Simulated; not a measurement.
## Run report: LaScSb, single-point calculation

The run: single-point calculation of LaScSb (I4/mmm, 6 atoms in the cell). Method and program: DFT PBEsol, scalar-relativistic, plane waves, PAW, no spin polarisation.

The structure derives from a Materials Project entry. Figures and captions count atoms from 1; the log counts them from 0 in places.

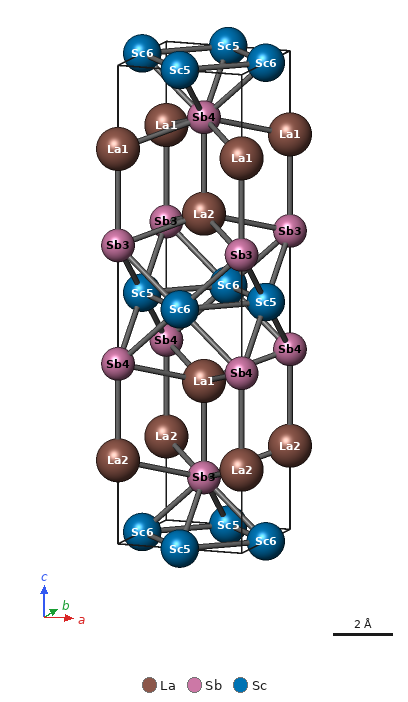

Fig. 1: The input geometry (ball-and-stick view of the cell 2 times as large as that of the calculation, set on its symmetry axes, seen slightly off an axis; atoms are numbered from 1 in the order of the input). An atom can appear more than once, as a periodic image.

Summary:

| quantity | value |
| --- | --- |
| outcome | converged |
| space group (tolerance 0.01 Å) | I4/mmm (139) |
| electrons treated | 74 |
| free energy | −29366.8139 eV |
| Fermi energy | 10.803 eV |
| gap on the k-point mesh | none (metallic) |
| pressure | −3.49 GPa |
| largest force (length of the vector) | 0.158 eV/Å |
| hardware | 8 threads of Intel Xeon (Granite Rapids), 32 GiB of memory available, shared host |
| wall time | 1.7 s (CPU time 11 s) |
| peak memory | 0.89 GiB |

Input file:
```yaml
crystal:
  lattice:
    - [-2.28510836, 2.28510836, 8.40051871]
    - [2.28510836, -2.28510836, 8.40051871]
    - [2.28510836, 2.28510836, -8.40051871]
  atoms:
    - { symbol: La, position: [0.82526661, 0.82526661, 0.0] }
    - { symbol: La, position: [0.17473339, 0.17473339, 0.0] }
    - { symbol: Sb, position: [0.62371165, 0.62371165, 0.0] }
    - { symbol: Sb, position: [0.37628835, 0.37628835, 0.0] }
    - { symbol: Sc, position: [0.0, 0.5, 0.5] }
    - { symbol: Sc, position: [0.5, 0.0, 0.5] }
basis:
  ecutwfc: 420
kpoints:
  mp_grid: { grid: [6, 6, 6] }
hamiltonian:
  xc: pbesol
scf:
  occupations: { method: gaussian, width: 0.1 }
output:
  forces: true
  stress: true
  eigenvalues: true
```

Run as:
```bash
dft run input.yaml --threads 8 --pin off --max-ram 14336MiB --backend cpu --events-out ev --progress --plain --runs-dir out
```

Output:
```
basis.fft_grid_basis auto: the FFT boxes are laid along the combinations [[1, 0, 1], [0, 1, 1], [0, 0, 1]] of the cell's own vectors, 4.570, 4.570 and 9.001 Å long. The dense box has 32×32×64 points. Along the cell's own vectors, as sized, it would have 64×64×64, 4.00 times as many. Of the 16 symmetry operations that the crystal satisfies within crystal.symmetry.tolerance (time reversal apart; of a slab, those that keep its plane) the dense box along the cell's own vectors carries 16, and the one as laid loses 12 of those. basis.fft_grid_basis: typed keeps the cell's own vectors: state it where this run's energies or levels are differenced outside the engine with another run's, or held beside a run that keeps those vectors.
Engine: dft, x86_64-unknown-linux-gnu
Pseudopotentials: kind: paw
Pseudopotential: La, paw, valence charge 11, recommended cutoff 420 eV (normal), La.paw
Pseudopotential: Sb, paw, valence charge 15, recommended cutoff 420 eV (normal), Sb.paw
Pseudopotential: Sc, paw, valence charge 11, recommended cutoff 420 eV (normal), Sc.paw
Functional definition: PBEsol
  exchange = pbesol_x
  correlation = pbesol_c
Crystal: 6 atoms, lattice volume = 175.461 Å³
Basis set: ecut = 420 eV, 3445 PW (Γ), FFT grids on a1+a3, a2+a3, a3, exchange–correlation on 64×64×128 points (8 copies of the dense FFT grid, shifted against one another)
Bands: 45, of which v1, the nominal top of the filled ones, is band 37 counted from 1 (36 counted from 0)
Symmetry: 16 space group operations
Space group: I4/mmm (ITA 139), of the structure as read, at distance tolerance 5.6e-5 Å
k-points: 30 of 216
Non-local potential: La, projectors of the file, l = 0: 3, l = 1: 2, l = 2: 2, l = 3: 3
Non-local potential: Sb, projectors of the file, l = 0: 2, l = 1: 2, l = 2: 2, l = 3: 2
Non-local potential: Sc, projectors of the file, l = 0: 3, l = 1: 2, l = 2: 3, l = 3: 1
PAW form: soft (Blöchl's): semilocal exchange-correlation on the pseudo side does not see the compensation charge
PAW frozen core: La, regenerated for the run's functional, and the local potential with it (the file was generated under x = pbe(κ = 0.804, μ = 0.2195149727645171), c = pbe(β = 0.06672455060314922))
PAW frozen core: Sb, regenerated for the run's functional, and the local potential with it (the file was generated under x = pbe(κ = 0.804, μ = 0.2195149727645171), c = pbe(β = 0.06672455060314922))
PAW frozen core: Sc, regenerated for the run's functional, and the local potential with it (the file was generated under x = pbe(κ = 0.804, μ = 0.2195149727645171), c = pbe(β = 0.06672455060314922))
PAW one-centre angular grid: La, 590 points (default); XC on 64 Gauss nodes
PAW one-centre angular grid: Sb, 590 points (default); XC on 64 Gauss nodes
PAW one-centre angular grid: Sc, 590 points (default); XC on 64 Gauss nodes
Initial density: superposition of atomic densities (neutral atoms: chi_scale 0, normalization atom), corrected by the library's trained network
Initial wavefunctions: pseudopotential atomic-orbital guess
Functional: x = pbesol(κ = 0.804, μ = 0.12345679012345678), c = pbesol(β = 0.046)
SCF iter   1: F=—  HF=-29366.823384 eV  |F-HF|=—  |Δ(HF+E_count)|=         —  Δρ=4.63e-3  dr2=8.95e-2  ethr=1.77e-3  ⟨swp⟩=8.2  Hψ=6292  notcnv=0
preconditioner: auto → Kerker (q_TF=auto, 2.363 Å⁻¹)  [metal: Δε(μ)=0.023 eV  Ē_g=4.291 eV  σ=0.100 eV  W_gap=0.13  n_scr=42 (ndim 8)  ℏωp=13.1 eV  f_vac=0.000  D(μ)=8.71/eV (n_scr^D=80)]
SCF iter   2: F=—  HF=-29366.817150 eV  |F-HF|=—  |Δ(HF+E_count)|=   6.23e-3  Δρ=2.51e-3  dr2=1.63e-2  ethr=1.21e-4  ⟨swp⟩=2.9  Hψ=2004  notcnv=0  defer=22
SCF iter   3: F=—  HF=-29366.814858 eV  |F-HF|=—  |Δ(HF+E_count)|=   2.29e-3  Δρ=1.26e-3  dr2=6.89e-3  ethr=2.20e-5  ⟨swp⟩=2.4  Hψ=2321  notcnv=0  defer=22
SCF iter   4: F=—  HF=-29366.813811 eV  |F-HF|=—  |Δ(HF+E_count)|=   1.05e-3  Δρ=2.78e-4  dr2=2.94e-4  ethr=9.31e-6  ⟨swp⟩=2.0  Hψ=1629  notcnv=0  defer=22
SCF iter   5: F=—  HF=-29366.813783 eV  |F-HF|=—  |Δ(HF+E_count)|=   2.76e-5  Δρ=1.26e-4  dr2=9.23e-5  ethr=3.98e-7  ⟨swp⟩=2.0  Hψ=1968  notcnv=0  defer=22
SCF iter   6: F=—  HF=-29366.813914 eV  |F-HF|=—  |Δ(HF+E_count)|=   1.31e-4  Δρ=3.31e-5  dr2=6.81e-6  ethr=1.25e-7  ⟨swp⟩=1.9  Hψ=1660  notcnv=0  defer=14
SCF iter   7: F=—  HF=-29366.813914 eV  |F-HF|=—  |Δ(HF+E_count)|=   3.16e-7  Δρ=6.48e-6  dr2=1.09e-7  ethr=9.21e-9  ⟨swp⟩=2.0  Hψ=2190  notcnv=0  defer=13
SCF iter   8: F=-29366.813914 eV  HF=-29366.813914 eV  |F-HF|=3.09e-9  |Δ(HF+E_count)|=   1.32e-8  Δρ=1.83e-6  dr2=7.38e-9  ethr=1.35e-10  ⟨swp⟩=15.3  Hψ=6570  notcnv=0
SCF 1 converged in 8 iterations: F = -29366.813914 eV  dr2 = 7.38e-9
  greatest PAW one-centre occupation: 0.998 electrons in one spin orbital (limit 2), on the Sc atom at site 5 (counted from 0), in its partial waves of l = 0
```

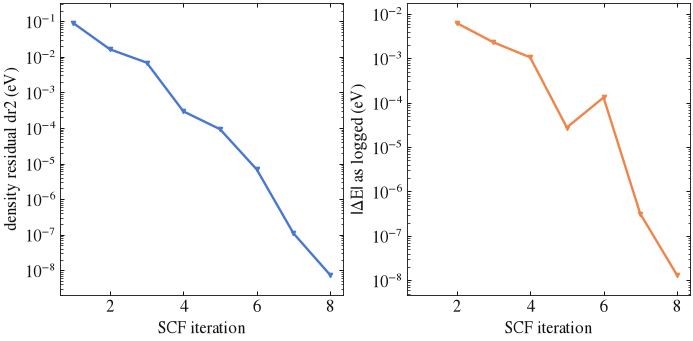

Fig. 2: Convergence of the self-consistent field: density residual dr2 and size of the energy change against the SCF iteration. The residual falls at every step.

```
SCF converged after 8 iterations
Free energy (F): -29366.813914 eV
Harris-Foulkes:  -29366.813914 eV  (|F-HF|=3.09e-9)
Internal energy: -29366.768847 eV  (E = F + TS)
E sigma→0 (E₀):  -29366.791380 eV
Entropy (-TS):   -0.045067 eV (-7.511 meV/atom)
Fermi energy:    10.803192 eV
--- Per-component energies (eV) ---
  E_band       = -715.271026
  E_kinetic    = 1320.887416
  E_local      = -5904.216647  (includes V_loc(G=0)·N_el)
  E_nonlocal   = 1092.121062
  E_hartree    = 2439.081864
  E_xc         = -758.539450
  E_vxc        = -745.231879  (∫ρ·V_xc dr)
  E_paw        = -21524.269347  (= ΣΔE_a)
  E_vpaw       = -1356.996414  (= ΣTr[D̂ρ^β])
  E_aug_tail   = 0.000017  (compensation charges beyond the density's cutoff)
  E_ewald      = -6033.094545
  E_core_change = 1.260783  (= ΣΔE_core)
  E_smearing   = -0.045067  (= −TS)
  E_closure    = -0.000000  (closes the sum)
  Σ components = -29366.813914   (vs F -29366.813914, Δ=0.00e0)
--- Forces (eV/Å), atoms counted from 1 ---
  atom   1  La     0.00000000     0.00000000     0.15780851
  atom   2  La     0.00000000    -0.00000000    -0.15780851
  atom   3  Sb    -0.00000000     0.00000000    -0.11229016
  atom   4  Sb     0.00000000    -0.00000000     0.11229016
  atom   5  Sc     0.00000000     0.00000000     0.00000000
  atom   6  Sc     0.00000000     0.00000000     0.00000000
  max |Σ_I F_I| component: 1.13e-17 eV/Å
--- Stress (GPa, compression-positive) ---
       -3.517199       0.000000       0.000000
        0.000000      -3.517199      -0.000000
        0.000000      -0.000000      -3.439434
  P = ⅓ Tr σ = -3.4913 GPa (-34.913 kbar)
--- Band table (eV; the first three rows and the last of 30) ---
  k-point 0: bands = ["-38.8526", "-38.8071", "-22.1052", "-22.0611", "-17.8198", "-17.8198", "-17.7895", "-17.7561", "-17.7559", "-17.7495", "-17.7482", "-17.7482", "-17.7474", "-17.7428", "-17.6392", "-17.5824", "-17.5824", "-17.5397", "-17.4055", "-17.4055", "-5.8648", "-5.8287", "-5.8287", "-5.6836", "-5.6654", "-5.6654", "0.8060", "1.5546", "6.5437", "8.5795", "8.8176", "8.8176", "8.9867", "9.1804", "9.1804", "9.8949", "10.2870", "10.5541", "11.1162", "11.4079", "11.4079", "12.2459", "12.2657", "12.2854", "12.2983"]
  k-point 1: bands = ["-38.8468", "-38.8127", "-22.0965", "-22.0634", "-17.8155", "-17.7999", "-17.7907", "-17.7655", "-17.7575", "-17.7564", "-17.7491", "-17.7480", "-17.7468", "-17.7431", "-17.6138", "-17.5990", "-17.5484", "-17.5445", "-17.4615", "-17.3980", "-5.8868", "-5.8831", "-5.8695", "-5.7082", "-5.6888", "-5.6330", "1.0901", "1.6927", "6.8920", "7.9403", "8.1920", "8.3088", "8.5882", "8.5929", "9.5203", "10.3320", "10.7271", "10.9422", "11.0210", "11.3014", "11.6670", "12.1351", "12.1663", "12.2379", "12.2991"]
  k-point 2: bands = ["-38.8353", "-38.8239", "-22.0800", "-22.0687", "-17.8057", "-17.7948", "-17.7885", "-17.7717", "-17.7598", "-17.7554", "-17.7487", "-17.7468", "-17.7458", "-17.7434", "-17.6455", "-17.5754", "-17.5579", "-17.5543", "-17.4764", "-17.3725", "-5.9619", "-5.9503", "-5.8646", "-5.7364", "-5.7309", "-5.6427", "1.4525", "1.7229", "7.2098", "7.5110", "7.7084", "7.7743", "8.4627", "8.5865", "10.0422", "10.3987", "10.6105", "10.6150", "11.1227", "11.1985", "12.1365", "12.1898", "12.2113", "12.2581", "12.3815"]
  k-point 29: bands = ["-38.8526", "-38.8071", "-22.1055", "-22.0607", "-17.8199", "-17.8199", "-17.7894", "-17.7560", "-17.7559", "-17.7479", "-17.7479", "-17.7475", "-17.7469", "-17.7453", "-17.6391", "-17.5825", "-17.5825", "-17.5397", "-17.4055", "-17.4055", "-5.8537", "-5.8276", "-5.8276", "-5.6978", "-5.6666", "-5.6666", "1.0283", "1.3107", "6.4469", "8.6362", "8.6366", "8.6366", "9.2492", "9.4449", "9.4449", "9.5757", "10.5633", "10.9551", "11.0119", "11.7179", "11.7179", "11.9022", "11.9022", "11.9046", "12.2220"]
```

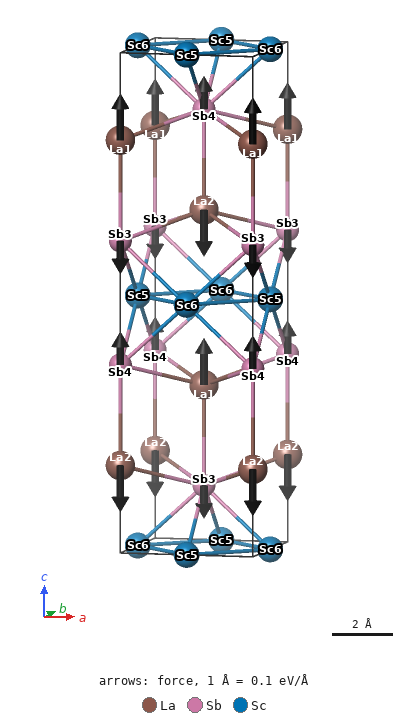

Fig. 3: Forces on the atoms as black arrows (ball-and-stick view of the cell 2 times as large as that of the calculation, set on its symmetry axes, seen slightly off an axis; atoms are numbered from 1 in the order of the input). The largest act on La1, La2 (0.16 eV/Å); Sb3, Sb4 (0.11 eV/Å). The geometry is not a stationary point of this energy.
